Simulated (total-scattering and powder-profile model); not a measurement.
# Small-angle scattering by a nanoparticle of Al₆C₃N₂

A sphere 1.2 nm across, with 88 atoms, was cut from crystalline Al₆C₃N₂, and its scattering of X-rays was summed over all pairs of atoms. It lies in vacuum.

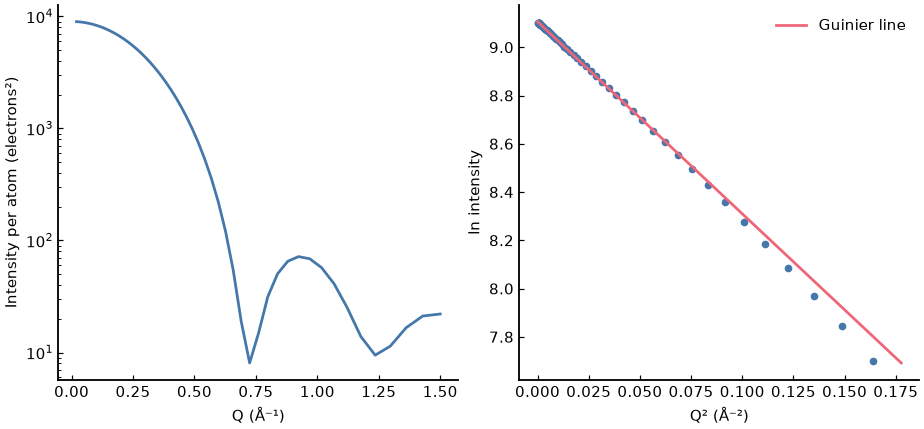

At small Q the intensity follows exp(−Q²R_g²/3). The slope of ln I against Q² is −8.0 Å², so R_g = √(3 × 8.0) = 4.9 Å; the atoms' positions give 4.7 Å. For a smooth sphere R_g = √(3/5) R, 4.6 Å for the radius of 6 Å. The first minimum, at 0.73 Å⁻¹, tells the size too: a sphere has it where QR = 4.49, so R = 6.2 Å.

Values given without a source come from calculations.

Measured cost of a run of the study that this comes from (pymatgen, X-ray powder pattern, Al6C3N2): 1.3 s on 1 thread of Arm Neoverse V2, shared host.
